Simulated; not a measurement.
# Angle-resolved view of the (100) face of hcp Mg (8-atom slab), part 3 of 3

How far below the vacuum do the levels of the (100) face of hcp Mg (8-atom slab) lie, and where along the normal do they sit?

DFT, PBE, plane-wave PAW, default files, scalar-relativistic.

So far, work function, upper face (eV): step 3 (relaxing the atoms) 3.56; step 4 (bands by layer) 3.55.

## (5) Density and potential on the grid

The density, the localisation function and the potential are written on the grid, to look at the bonding.

input.yaml reads:

```yaml
crystal:
  lattice:
    - [3.2093, 0.0, 0.0]
    - [0.0, 5.2103, 0.0]
    - [0.0, 0.0, 23.2644510946]
  atoms:
    - { symbol: Mg, position: [1.0, 0.25, 0.6948361385] }
    - { symbol: Mg, position: [0.5, 0.75, 0.6613315637] }
    - { symbol: Mg, position: [0.5, 0.25, 0.5777217213] }
    - { symbol: Mg, position: [0.0, 0.75, 0.53982235] }
    - { symbol: Mg, position: [0.0, 0.25, 0.46017765] }
    - { symbol: Mg, position: [0.5, 0.75, 0.4222782787] }
    - { symbol: Mg, position: [0.5, 0.25, 0.3386684363] }
    - { symbol: Mg, position: [1.0, 0.75, 0.3051638615] }
kpoints:
  mp_grid: { grid: [12, 8, 1] }
scf:
  occupations: { method: fermi_dirac, width: 0.05 }
  n_extra_bands: 8
hamiltonian:
  xc: pbe
  pseudopotentials: { kind: paw }
output:
  forces: true
  write_density: true
  write_potential: true
  elf: true
  volumetric_format: npy
```

Command:

```
$ dft run input.yaml --threads 4 --pin off --max-ram 8192MiB --backend cpu --events-out ev --progress --plain --runs-dir out
```

Numbers of over 12 decimals in the logs are rounded to 6 here.

The program printed:

```text
[...]
Crystal: 8 atoms, lattice volume = 389.015 Å³
Basis set: ecut = 420 eV, 7639 PW (Γ), exchange–correlation on 48×72×320 points (8 copies of the dense FFT grid, shifted against one another)
Bands: 48, of which v1, the nominal top of the filled ones, is band 40 counted from 1 (39 counted from 0)
Symmetry: 8 space group operations
[...]
k-points: 35 of 96
[...]
SCF iter   1: F=—  HF=-15389.140732 eV  |F-HF|=—  |Δ(HF+E_count)|=         —  Δρ=7.17e-4  dr2=9.94e-3  ethr=1.77e-3  ⟨swp⟩=13.7  Hψ=8575  notcnv=0  defer=6
[...]
SCF iter   6: F=-15389.142733 eV  HF=-15389.142733 eV  |F-HF|=2.00e-9  |Δ(HF+E_count)|=   9.29e-9  Δρ=8.48e-7  dr2=3.25e-9  ethr=8.23e-11  ⟨swp⟩=14.2  Hψ=11095  notcnv=0
SCF 1 converged in 6 iterations: F = -15389.142733 eV  dr2 = 3.25e-9
[...]
SCF converged after 6 iterations
Free energy (F): -15389.142733 eV
[...]
Internal energy: -15389.115404 eV  (E = F + TS)
E sigma→0 (E₀):  -15389.129069 eV
Entropy (-TS):   -0.027329 eV (-3.416 meV/atom)
Fermi energy:    0.853710 eV
[...]
--- Forces (eV/Å), atoms counted from 1 ---
  atom   1  Mg     0.00000000     0.00000000    -0.02732400
  atom   2  Mg     0.00000000     0.00000000     0.00190014
  atom   3  Mg     0.00000000     0.00000000    -0.06059163
  atom   4  Mg     0.00000000     0.00000000     0.14195887
  atom   5  Mg     0.00000000     0.00000000    -0.14195887
  atom   6  Mg     0.00000000     0.00000000     0.06059163
  atom   7  Mg     0.00000000     0.00000000    -0.00190014
  atom   8  Mg     0.00000000     0.00000000     0.02732400
  max |Σ_I F_I| component: 0.00e0 eV/Å
--- Band table (eV; the first three rows and the last of 35) ---
  k-point 0: bands = [... 36 lower, -0.5997, -0.5935, -0.1464, 0.0639, 0.6349, 1.0945, 1.1934, 1.8057, ... 4 higher]
  k-point 1: bands = [... 36 lower, -1.6283, -0.9495, -0.4770, 0.1790, 1.0356, 1.2742, 1.6110, 1.8163, ... 4 higher]
  k-point 2: bands = [... 36 lower, -2.0290, -1.9941, -0.8467, -0.2567, 0.6657, 1.4003, 2.5326, 2.6808, ... 4 higher]
  k-point 34: bands = [... 36 lower, -0.3270, -0.3270, -0.1313, -0.1313, 1.0388, 1.0388, 1.0410, 1.0410, ... 4 higher]
```

Wall time 7.5 s (4 threads of Intel Xeon at 2.60GHz (Ice Lake), shared host); peak memory 1 GiB; 29 s of CPU time.

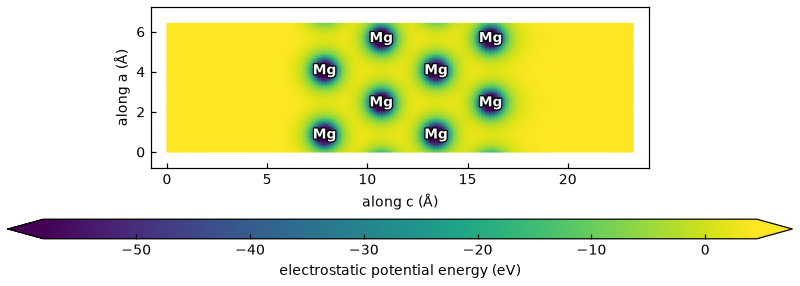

Electrostatic potential energy in the ca plane at fractional y = 0.250, with atoms of Mg within 0.2 Å of it. With pseudopotentials it is smooth inside the atoms' cores, unlike the true potential. The map starts off the cell's origin, so that atoms lie inside it.

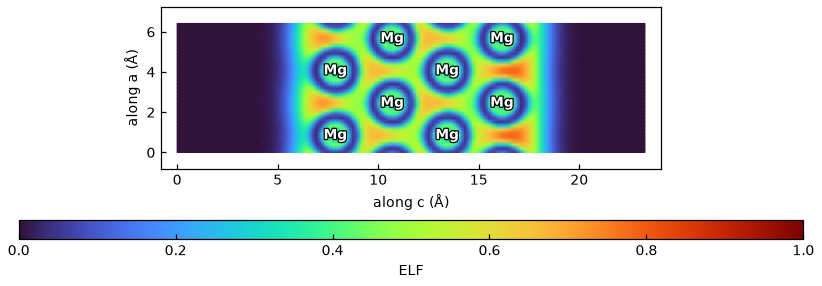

ELF in the ca plane at fractional y = 0.250, with atoms of Mg within 0.2 Å of it. It is the smooth field of the valence electrons, not physical close to the nuclei. The map starts off the cell's origin, so that atoms lie inside it.

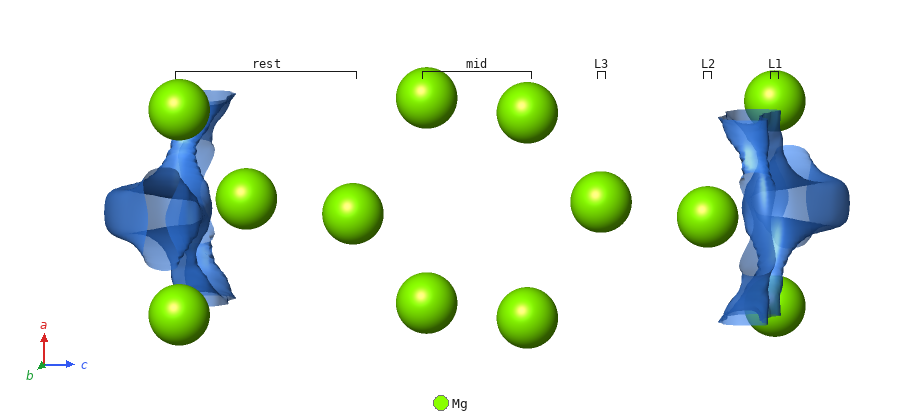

Surface of ELF = 0.7.

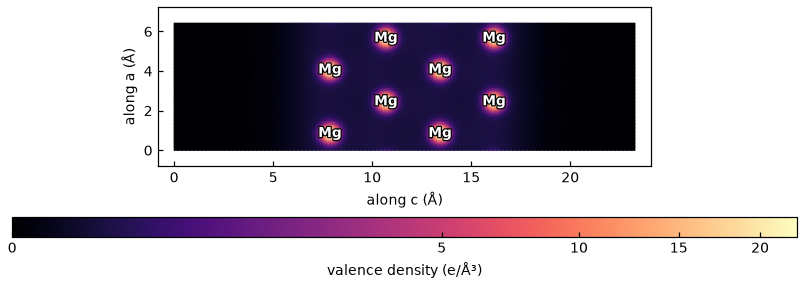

Valence density in the ca plane at fractional y = 0.250, with atoms of Mg within 0.2 Å of it. It is the smooth field of the valence electrons, not physical close to the nuclei. The map starts off the cell's origin, so that atoms lie inside it. The colour scale is stretched toward low values.

## (6) What came out

| Quantity | Value |
| --- | --- |
| work function | 3.55 eV |

In words: The Fermi level of the (100) face of hcp Mg (8-atom slab) lies 3.55 eV below the vacuum. No level with weight over 0.3 between −3.0 and 3.0 eV at the labelled points has over 36 % of its weight in the top region and under 6 % in the middle, the test used here for a surface state; levels near these limits can still be surface states of a thicker slab. Small or evenly spaced maxima in the DOS and spectra can be ripples of the k-mesh or the slab's few quantum-well levels. The slab's own atoms span 9.1 Å, so bulk bands appear as a few quantum-well levels, and states of the two faces can mix.

[Logs are printed without paths, hosts, clocks, repeated set-up lines and the standing remarks that a program may print on its own settings, such as how far it seeks lower states.]

[Hosts, paths, dates, database ids (printed as entryN), source tags and the programs' standing remarks are cut or masked in the printed files.]

[Maps of the electrostatic potential energy from the program leave out the sawtooth potential of an applied field or a dipole correction, so their vacuum need not be flat; work functions include it.]
